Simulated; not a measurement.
# C2N2: one molecule under many settings

Aim: run C2N2 under a spread of inputs, and see what each costs and gives.

Method: the settings change from run to run; program: unnamed code, Gaussian basis.

## Step 1: The relaxed structure

An earlier PBE0-D4 in a triple-zeta def2 set relaxation fixed the geometry.

SMILES `[C-]#[N+][N+]#[C-]`, 4 atoms, charge 0, spin multiplicity 1.

Atoms are counted from 1 here; the program's logs count them from 0.

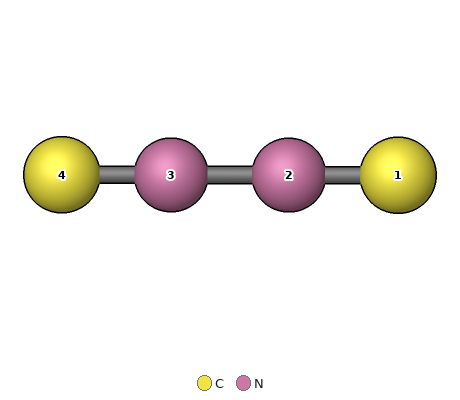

The geometry (carbon yellow, nitrogen pink); atoms are numbered from 1 in the order of the file.

## Step 2: CCSD/cc-pVTZ

Set apart from the defaults: multiplicity 3, coordinates scaled by 1.12, finite nuclei, high accuracy.

in.yaml

```yaml
crystal:
  periodic: [false, false, false]
  atoms:
    - {symbol: C, position_ang: [-0.685486, 1.881745, 0.297207]}
    - {symbol: N, position_ang: [-0.239895, 0.658561, 0.104015]}
    - {symbol: N, position_ang: [0.239893, -0.658566, -0.104014]}
    - {symbol: C, position_ang: [0.685477, -1.881752, -0.297208]}
basis:
  gaussian: {orbitals: cc-pVTZ, nuclear_model: gaussian}
magnetization: {spin_polarized: true, initial_magnetization: 2}
hamiltonian: {xc: {name: HF}}
correlation: {method: ccsd}
accuracy: high
```

Run with:

```
$ dft run in.yaml --threads 4 --pin off --events-out ev --progress --plain --max-ram 10444MiB
```

The log of the run, cut to the lines that bear on the results:

```text
Functional definition: HF
  name "HF"
  cite "Fock, Z. Phys. 61, 126 (1930) doi:10.1007/BF01340294"
  parent pbe
[...]
1840 factors; integrals over basis functions are off by at most 1.2e-8 eV
[...]
mean field -5015.61175719 eV, -184.3203323730 hartree, gradient 5.8e-10 eV, S^2 2.293463; 23 other end points of the search recorded, 0 dependent functions left out
determinant -5015.61175719 eV, -184.3203323730 hartree, with singles and doubles -5033.06993389 eV, -184.9619085333 hartree
determinant -5015.05941641 eV, -184.3000342235 hartree, with singles and doubles -5032.36208942 eV, -184.9358957286 hartree
determinant -5015.02946194 eV, -184.2989334173 hartree, with singles and doubles -5032.59673090 eV, -184.9445186440 hartree
determinant -5014.74866962 eV, -184.2886144900 hartree, with singles and doubles -5033.25013829 eV, -184.9685309228 hartree
determinant -5014.55707414 eV, -184.2815734857 hartree, with singles and doubles -5032.75228388 eV, -184.9502351105 hartree
determinant -5013.55446062 eV, -184.2447281187 hartree, with singles and doubles -5031.63413114 eV, -184.9091437554 hartree
determinant -5013.13113170 eV, -184.2291710675 hartree, with singles and doubles -5031.88217491 eV, -184.9182591958 hartree
determinant -5015.61175719 eV, -184.3203323730 hartree, with singles and doubles -5033.00838369 eV, -184.9596466052 hartree
determinant -5014.74866962 eV, -184.2886144900 hartree, with singles and doubles -5033.07317351 eV, -184.9620275871 hartree
determinant -5014.55707414 eV, -184.2815734857 hartree, with singles and doubles -5032.59772264 eV, -184.9445550899 hartree
4 core orbitals not correlated: weight in the atoms' cores, before any rotation towards them, 1.000 or more for the frozen orbitals, at most 0.000 for the correlated occupied ones
reference -5014.74866962 eV, -184.2886144900 hartree; 10, 8 occupied and 106, 108 virtual orbitals, 1840 factors
second order -17.98755501 eV of doubles, -0.00000000 eV of singles
cycle   1  -18.32450932 eV  change   -5.4e-6 eV  update   1.8e-6
[...]
cycle  16  -18.32450886 eV  change   2.3e-11 eV  update   1.8e-9
WARN: the results are in doubt because among natural orbitals full CI differs from the method by -0.092 eV
Total energy: -5033.07317848 eV, -184.9620277697 hartree
In doubt: among natural orbitals full CI differs from the method by -0.092 eV
```

Wall time 2 min (4 threads of Arm Neoverse V1, shared host); peak memory 1.7 GiB.

⟨S²⟩ 2.023, T1 0.034. The log holds a warning on this run.

## Step 3: HSE06/cc-pVDZ

Set apart from the defaults: D3(BJ) dispersion, relativity set to none, the search for lower states set to off.

in.yaml

```yaml
crystal:
  periodic: [false, false, false]
  atoms:
    - {symbol: C, position_ang: [-0.612041, 1.680129, 0.265363]}
    - {symbol: N, position_ang: [-0.214192, 0.588001, 0.092871]}
    - {symbol: N, position_ang: [0.214190, -0.588005, -0.092869]}
    - {symbol: C, position_ang: [0.612033, -1.680135, -0.265365]}
basis:
  gaussian: {orbitals: cc-pVDZ}
hamiltonian: {xc: {name: HSE06}, dispersion: d3bj, pseudopotentials: {relativity: none}}
scf: {lower_state_search: off}
output: {forces: true}
```

Launched as before.

The log of the run, cut to the lines that bear on the results:

```text
Functional definition: HSE06
  name "HSE06"
  cite "Heyd, Scuseria & Ernzerhof, J. Chem. Phys. 118, 8207 (2003) doi:10.1063/1.1564060"
  cite "Krukau, Vydrov, Izmaylov & Scuseria, J. Chem. Phys. 125, 224106 (2006) doi:10.1063/1.2404663"
  cite "Heyd & Scuseria, J. Chem. Phys. 120, 7274 (2004) doi:10.1063/1.1668634"
  cite "Ernzerhof & Perdew, J. Chem. Phys. 109, 3313 (1998) doi:10.1063/1.476928"
  cite "Perdew, Burke & Ernzerhof, Phys. Rev. Lett. 77, 3865 (1996) doi:10.1103/PhysRevLett.77.3865"
  parent pbe
[...]
  # The whole range is PBE's own exchange, as in plane waves. The composition of these papers is wPBEh.
[...]
544 factors; integrals over basis functions are off by at most 7.9e-4 eV
45 factors; integrals over basis functions are off by at most 1.9e-6 eV
[...]
mean field -5043.09569161 eV, -185.3303483336 hartree, gradient 5.4e-7 eV, S^2 0.000000; 0 other end points of the search recorded, 0 dependent functions left out
[...]
reference -5043.09571540 eV, -185.3303492080 hartree; 13, 13 occupied and 43, 43 virtual orbitals, 544 factors
Total energy: -5043.14118343 eV, -185.3320201274 hartree
Atom 0 at    -0.612041     1.680129     0.265363 Å, force    -0.491334     1.348807     0.213034 eV/Å
Atom 1 at    -0.214192     0.588001     0.092871 Å, force     0.372307    -1.022131    -0.161438 eV/Å
Atom 2 at     0.214190    -0.588005    -0.092869 Å, force    -0.372307     1.022131     0.161438 eV/Å
Atom 3 at     0.612033    -1.680135    -0.265365 Å, force     0.491334    -1.348807    -0.213034 eV/Å
Dipole moment:    -0.000000     0.000000     0.000000 e Å
Checks for a lower state left out: stability, starts, cluster_reference, orbital_swaps, neighbouring_geometries, increment
```

It took 0.35 s on 4 threads of Arm Neoverse V1, shared host.

Largest force 1.451 eV/Å, dipole 0.00 D.

## Step 4: wB97X/def2-mTZVPP

This run has charge -1, multiplicity 2, density fitting with def2-universal-jkfit.

Edit in.yaml of step 3 so:

```diff
@@ -8,5 +8,5 @@
 basis:
-  gaussian: {orbitals: cc-pVDZ}
-hamiltonian: {xc: {name: HSE06}, dispersion: d3bj, pseudopotentials: {relativity: none}}
-scf: {lower_state_search: off}
-output: {forces: true}
+  gaussian: {orbitals: def2-mTZVPP, fitting: {mean_field: def2-universal-jkfit}}
+total_charge: -1
+magnetization: {spin_polarized: true, initial_magnetization: 1}
+hamiltonian: {xc: {name: wB97X}}
```

Launched as before.

The log of the run, cut to the lines that bear on the results:

```text
Functional definition: wB97X
  name "wB97X"
  cite "Chai & Head-Gordon, J. Chem. Phys. 128, 084106 (2008) doi:10.1063/1.2834918"
  cite "Becke, J. Chem. Phys. 107, 8554 (1997) doi:10.1063/1.475007"
[...]
  # The coefficients of nought are those of the uniform gas.
[...]
      + exact_x_lr(omega)
[...]
      + integral(e_c_pw_opposite_spin*poly(b97_u_opposite, 1, cos1, cos2, cos3, cos4))
304 factors; integrals over basis functions are off by at most 3.9e-1 eV
304 factors; integrals over basis functions are off by at most 7.3e-5 eV
[...]
mean field -5048.62005593 eV, -185.5333649777 hartree, gradient 2.0e-6 eV, S^2 0.774438; 3 other end points of the search recorded, 0 dependent functions left out
reference -5048.62003563 eV, -185.5333642319 hartree; 14, 13 occupied and 72, 73 virtual orbitals, 304 factors
Total energy: -5048.62003563 eV, -185.5333642319 hartree
```

Wall time 12 s (4 threads of Arm Neoverse V1, shared host).

⟨S²⟩ 0.774.

## Step 5: SPW92/6-31G

This run has charge -1, multiplicity 2, atoms shaken by 0.03 Å.

in.yaml

```yaml
crystal:
  periodic: [false, false, false]
  atoms:
    - {symbol: C, position_ang: [-0.596522, 1.685702, 0.269826]}
    - {symbol: N, position_ang: [-0.280608, 0.522219, 0.058723]}
    - {symbol: N, position_ang: [0.150548, -0.519109, -0.067220]}
    - {symbol: C, position_ang: [0.589921, -1.694177, -0.254181]}
basis:
  gaussian: {orbitals: 6-31G}
total_charge: -1
magnetization: {spin_polarized: true, initial_magnetization: 1}
hamiltonian: {xc: {name: SPW92}}
```

The command is unchanged.

The log of the run:

```text
Functional definition: SPW92
  name "SPW92"
  cite "Dirac, Proc. Camb. Phil. Soc. 26, 376 (1930) doi:10.1017/S0305004100016108"
  cite "Slater, Phys. Rev. 81, 385 (1951) doi:10.1103/PhysRev.81.385"
  cite "Perdew & Wang, Phys. Rev. B 45, 13244 (1992) doi:10.1103/PhysRevB.45.13244"
  exchange = slater_x
  correlation = pw_c
522 factors; integrals over basis functions are off by at most 1.2e-4 eV
mean field evaluation 1: about -4996.7255 eV, gradient 3.5e1 eV
mean field evaluation 2: about -4966.0279 eV, gradient 8.8e1 eV
mean field evaluation 4: about -5002.7776 eV, gradient 4.2e0 eV
mean field evaluation 8: about -5002.8891 eV, gradient 4.6e-1 eV
mean field evaluation 16: about -5002.8890 eV, gradient 7.7e-3 eV
mean field evaluation 32: about -5002.8827 eV, gradient 3.4e-2 eV
mean field -5002.88910569 eV, -183.8527835541 hartree, gradient 6.0e-6 eV, S^2 0.753714; 3 other end points of the search recorded, 0 dependent functions left out
reference -5002.88912556 eV, -183.8527842842 hartree; 14, 13 occupied and 22, 23 virtual orbitals, 522 factors
Total energy: -5002.88912556 eV, -183.8527842842 hartree
```

It took 0.5 s on 4 threads of Arm Neoverse V1, shared host.

⟨S²⟩ 0.754.

## Step 6: SPW92/cc-pVTZ

Options: atoms shaken by 0.15 Å, the search for lower states set to light.

in.yaml

```yaml
crystal:
  periodic: [false, false, false]
  atoms:
    - {symbol: C, position_ang: [-0.853308, 1.550998, 0.312739]}
    - {symbol: N, position_ang: [-0.049147, 0.524414, 0.123828]}
    - {symbol: N, position_ang: [0.330384, -0.470227, -0.023178]}
    - {symbol: C, position_ang: [0.593185, -1.474319, -0.317146]}
basis:
  gaussian: {orbitals: cc-pVTZ}
hamiltonian: {xc: {name: SPW92}}
scf: {lower_state_search: light}
```

Same command.

The log of the run:

```text
Functional definition: SPW92
  name "SPW92"
  cite "Dirac, Proc. Camb. Phil. Soc. 26, 376 (1930) doi:10.1017/S0305004100016108"
  cite "Slater, Phys. Rev. 81, 385 (1951) doi:10.1103/PhysRev.81.385"
  cite "Perdew & Wang, Phys. Rev. B 45, 13244 (1992) doi:10.1103/PhysRevB.45.13244"
  exchange = slater_x
  correlation = pw_c
678 factors; their error is unknown
mean field evaluation 1: about -4997.2047 eV, gradient 6.3e1 eV
mean field evaluation 2: about -4937.8578 eV, gradient 1.5e2 eV
mean field evaluation 4: about -5003.1205 eV, gradient 2.5e1 eV
mean field evaluation 8: about -5004.8268 eV, gradient 7.0e-1 eV
mean field evaluation 16: about -5004.8165 eV, gradient 4.0e-5 eV
mean field -5004.81645426 eV, -183.9236123076 hartree, gradient 4.0e-5 eV, S^2 0.000000; 0 other end points of the search recorded, 0 dependent functions left out
reference -5004.81648098 eV, -183.9236132894 hartree; 13, 13 occupied and 107, 107 virtual orbitals, 678 factors
Total energy: -5004.81648098 eV, -183.9236132894 hartree
```

It took 0.3 s on 4 threads of Arm Neoverse V1, shared host.

## Step 7: SPW92/cc-pVTZ

Options: high accuracy.

in.yaml

```yaml
crystal:
  periodic: [false, false, false]
  atoms:
    - {symbol: C, position_ang: [-0.612041, 1.680129, 0.265363]}
    - {symbol: N, position_ang: [-0.214192, 0.588001, 0.092871]}
    - {symbol: N, position_ang: [0.214190, -0.588005, -0.092869]}
    - {symbol: C, position_ang: [0.612033, -1.680135, -0.265365]}
basis:
  gaussian: {orbitals: cc-pVTZ}
hamiltonian: {xc: {name: SPW92}}
accuracy: high
output: {forces: true}
```

Launched as before.

The log of the run, cut to the lines that bear on the results:

```text
Functional definition: SPW92
  name "SPW92"
  cite "Dirac, Proc. Camb. Phil. Soc. 26, 376 (1930) doi:10.1017/S0305004100016108"
  cite "Slater, Phys. Rev. 81, 385 (1951) doi:10.1103/PhysRev.81.385"
  cite "Perdew & Wang, Phys. Rev. B 45, 13244 (1992) doi:10.1103/PhysRevB.45.13244"
[...]
1821 factors; integrals over basis functions are off by at most 2.5e-9 eV
[...]
mean field -5007.88984338 eV, -184.0365572747 hartree, gradient 1.7e-8 eV, S^2 0.000000; 0 other end points of the search recorded, 0 dependent functions left out
[...]
reference -5007.88984589 eV, -184.0365573666 hartree; 13, 13 occupied and 107, 107 virtual orbitals, 1821 factors
Total energy: -5007.88984589 eV, -184.0365573666 hartree
Atom 0 at    -0.612041     1.680129     0.265363 Å, force    -0.280524     0.770112     0.121633 eV/Å
Atom 1 at    -0.214192     0.588001     0.092871 Å, force     0.407277    -1.118162    -0.176605 eV/Å
Atom 2 at     0.214190    -0.588005    -0.092869 Å, force    -0.407277     1.118162     0.176605 eV/Å
Atom 3 at     0.612033    -1.680135    -0.265365 Å, force     0.280524    -0.770112    -0.121633 eV/Å
Dipole moment:     0.000000     0.000000     0.000000 e Å
```

Wall time 1.5 s (4 threads of Arm Neoverse V1, shared host); peak memory 0.26 GiB.

Largest force 1.203 eV/Å, dipole 0.00 D.

## Step 8: PBEsol/cc-pCVTZ

Options: coordinates scaled by 1.25, density fitting with cc-pVTZ-jkfit, a grid of angular degree 11, the search for lower states set to light.

in.yaml

```yaml
crystal:
  periodic: [false, false, false]
  atoms:
    - {symbol: C, position_ang: [-0.765051, 2.100162, 0.331704]}
    - {symbol: N, position_ang: [-0.267740, 0.735002, 0.116088]}
    - {symbol: N, position_ang: [0.267738, -0.735007, -0.116087]}
    - {symbol: C, position_ang: [0.765041, -2.100169, -0.331706]}
basis:
  gaussian: {orbitals: cc-pCVTZ, fitting: {mean_field: cc-pVTZ-jkfit}, final_grid: {core_spheres: 5, valence_spheres: 4, degree: 11}}
hamiltonian: {xc: {name: PBEsol}}
scf: {lower_state_search: light}
output: {forces: true}
```

Same command.

The log of the run, cut to the lines that bear on the results:

```text
Functional definition: PBEsol
  name "PBEsol"
  cite "Perdew et al., Phys. Rev. Lett. 100, 136406 (2008) doi:10.1103/PhysRevLett.100.136406"
  cite "Perdew, Burke & Ernzerhof, Phys. Rev. Lett. 77, 3865 (1996) doi:10.1103/PhysRevLett.77.3865"
  parent pbesol
[...]
316 factors; integrals over basis functions are off by at most 1.0e1 eV
[...]
mean field -5019.89648987 eV, -184.4777933946 hartree, gradient 4.5e-5 eV, S^2 0.000000; 0 other end points of the search recorded, 0 dependent functions left out
[...]
reference -5019.89651812 eV, -184.4777944328 hartree; 13, 13 occupied and 159, 159 virtual orbitals, 316 factors
Total energy: -5019.89651812 eV, -184.4777944328 hartree
Atom 0 at    -0.765051     2.100162     0.331704 Å, force     3.569614    -9.798984    -1.547676 eV/Å
Atom 1 at    -0.267740     0.735002     0.116088 Å, force    -1.582686     4.344434     0.686174 eV/Å
Atom 2 at     0.267738    -0.735007    -0.116087 Å, force     1.582686    -4.344434    -0.686174 eV/Å
Atom 3 at     0.765041    -2.100169    -0.331706 Å, force    -3.569614     9.798984     1.547676 eV/Å
Dipole moment:    -0.000000     0.000000     0.000000 e Å
```

Run time: 0.35 s. Hardware: 4 threads of Arm Neoverse V1, shared host.

Largest force 10.543 eV/Å, dipole 0.00 D.

## Step 9: B2PLYP/cc-pVTZ-DK

This run has high accuracy.

in.yaml

```yaml
crystal:
  periodic: [false, false, false]
  atoms:
    - {symbol: C, position_ang: [-0.612041, 1.680129, 0.265363]}
    - {symbol: N, position_ang: [-0.214192, 0.588001, 0.092871]}
    - {symbol: N, position_ang: [0.214190, -0.588005, -0.092869]}
    - {symbol: C, position_ang: [0.612033, -1.680135, -0.265365]}
basis:
  gaussian: {orbitals: cc-pVTZ-DK}
hamiltonian: {xc: {name: B2PLYP}}
accuracy: high
```

Launched as before.

The log of the run, cut to the lines that bear on the results:

```text
Functional definition: B2PLYP
  name "B2PLYP"
  cite "Grimme, J. Chem. Phys. 124, 034108 (2006) doi:10.1063/1.2148954"
  cite "Becke, Phys. Rev. A 38, 3098 (1988) doi:10.1103/PhysRevA.38.3098"
  cite "Lee, Yang & Parr, Phys. Rev. B 37, 785 (1988) doi:10.1103/PhysRevB.37.785"
[...]
1821 factors; integrals over basis functions are off by at most 2.5e-9 eV
[...]
mean field -5043.44532781 eV, -185.3431972269 hartree, gradient 1.9e-8 eV, S^2 0.000000; 0 other end points of the search recorded, 0 dependent functions left out
4 core orbitals not correlated: weight in the atoms' cores, before any rotation towards them, 1.000 or more for the frozen orbitals, at most 0.000 for the correlated occupied ones
reference -5043.44534922 eV, -185.3431980140 hartree; 9, 9 occupied and 107, 107 virtual orbitals, 1821 factors
second order -21.81021838 eV of doubles, -0.00000000 eV of singles
Total energy: -5049.33410819 eV, -185.5596059143 hartree
Relativity: scalar
```

Run time: 2.2 s. Hardware: 4 threads of Arm Neoverse V1, shared host; peak memory 0.3 GiB.

## Step 10: wB97X-V/def2-SVP

This run has finite nuclei.

Edit in.yaml of step 9 so:

```diff
@@ -8,4 +8,4 @@
 basis:
-  gaussian: {orbitals: cc-pVTZ-DK}
-hamiltonian: {xc: {name: B2PLYP}}
-accuracy: high
+  gaussian: {orbitals: def2-SVP, nuclear_model: gaussian}
+hamiltonian: {xc: {name: wB97X-V}}
+output: {forces: true}
```

The command is unchanged.

The log of the run, cut to the lines that bear on the results:

```text
Functional definition: wB97X-V
  name "wB97X-V"
  cite "Mardirossian & Head-Gordon, Phys. Chem. Chem. Phys. 16, 9904 (2014) doi:10.1039/C3CP54374A"
  cite "Becke, J. Chem. Phys. 107, 8554 (1997) doi:10.1063/1.475007"
  cite "Vydrov & Van Voorhis, J. Chem. Phys. 133, 244103 (2010) doi:10.1063/1.3521275"
[...]
      + integral(e_c_pw_opposite_spin*poly(b97_u_opposite, cos0, cos1)) + vv10(b, c)
580 factors; integrals over basis functions are off by at most 5.6e-4 eV
118 factors; integrals over basis functions are off by at most 2.3e-5 eV
[...]
mean field -5043.55520568 eV, -185.3472351643 hartree, gradient 5.5e-5 eV, S^2 0.000000; 0 other end points of the search recorded, 0 dependent functions left out
[...]
reference -5043.55520462 eV, -185.3472351252 hartree; 13, 13 occupied and 43, 43 virtual orbitals, 580 factors
Total energy: -5043.55520462 eV, -185.3472351252 hartree
Atom 0 at    -0.612041     1.680129     0.265363 Å, force    -0.177769     0.488046     0.077083 eV/Å
Atom 1 at    -0.214192     0.588001     0.092871 Å, force    -0.182617     0.501196     0.079160 eV/Å
Atom 2 at     0.214190    -0.588005    -0.092869 Å, force     0.182617    -0.501196    -0.079160 eV/Å
Atom 3 at     0.612033    -1.680135    -0.265365 Å, force     0.177769    -0.488046    -0.077083 eV/Å
Dipole moment:    -0.000000     0.000000     0.000000 e Å
```

Wall time 1 s (4 threads of Arm Neoverse V1, shared host).

Largest force 0.539 eV/Å, dipole 0.00 D.

## Step 11: All runs side by side

```tsv
level	charge	multiplicity	geometry	functions	energy (eV)	time
CCSD/cc-pVTZ	0	3	scaled	120	-5033.073	2 min
HSE06/cc-pVDZ	0	1	relaxed	56	-5043.141	0.35 s
wB97X/def2-mTZVPP	-1	2	relaxed	86	-5048.620	12 s
SPW92/6-31G	-1	2	shaken	36	-5002.889	0.5 s
SPW92/cc-pVTZ	0	1	shaken	120	-5004.816	0.3 s
SPW92/cc-pVTZ	0	1	relaxed	120	-5007.890	1.5 s
PBEsol/cc-pCVTZ	0	1	scaled	172	-5019.897	0.35 s
B2PLYP/cc-pVTZ-DK	0	1	relaxed	120	-5049.334	2.2 s
wB97X-V/def2-SVP	0	1	relaxed	56	-5043.555	1 s
```

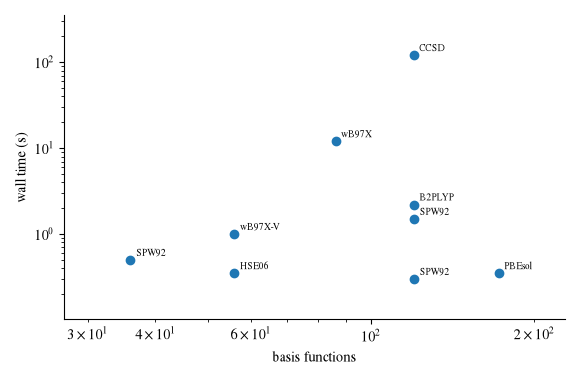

Wall time against the number of basis functions (shared host).

## Step 12: Summary of results

| quantity | value |
| --- | --- |
| runs | 9 |
| quickest | SPW92/cc-pVTZ, 0.3 s |
| slowest | CCSD/cc-pVTZ, 2 min |
| spread of total energies, same state and geometry | 41.4 eV |
| dipole, same state and geometry | 0.00 to 0.00 D |

What this shows: Run time spans a factor of 402, from SPW92/cc-pVTZ to CCSD/cc-pVTZ. The jobs differ in tasks and options as well as level. Total energies at one charge and spin differ by 41 eV between levels, so only differences within one level mean anything. At the PBE0-D4/def2-TZVP geometry and in the same state, runs without warnings or point charges leave forces up to 1.45 eV/Å (HSE06/cc-pVDZ), against 10.5 eV/Å where the atoms were moved.
